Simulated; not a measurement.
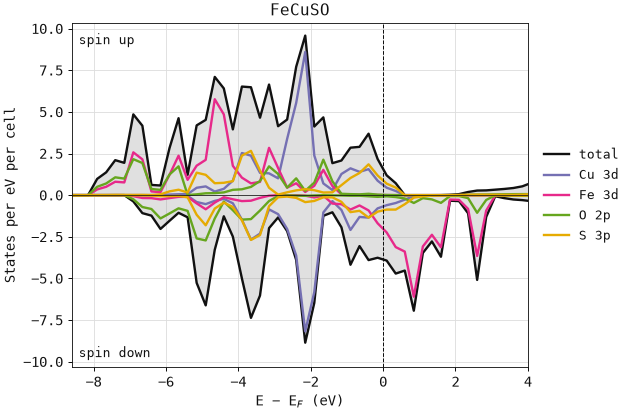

What does this figure show?

Density of states of FeCuSO, space group P4/nmm (No. 129), 8 atoms in the cell, a database entry, rescaled. DFT with r2SCAN, PAW plane waves, spin-polarised, 6×6×3 k mesh, 500 eV cutoff, Fermi-Dirac smearing of 0.1 eV. Energies are counted from the Fermi level. The partial curves are projected on Löwdin-orthogonalised atomic shells. Spin-down states are drawn negative.

It is a metal. The density of states at the Fermi level is about 5.5 per eV and cell (mean within 0.25 eV), or 0.69 per atom. By projected weight, the states within 0.3 eV of the Fermi level are Fe 3d (35 %), S 3p (35 %) and Cu 3d (25 %). At the Fermi level spin up gives about 1.7 and spin down about 3.8 states per eV, a polarisation (up − down)/(up + down) of about −0.4. The two spin channels differ: the cell has a net moment of 8.9 μB, with spin up in the majority.

The cell is at −8 GPa in this functional.

Time and hardware: the run behind this (8 atoms in its input) took 1.8 min (wall time) on one thread (processor not recorded). The program was a development build.
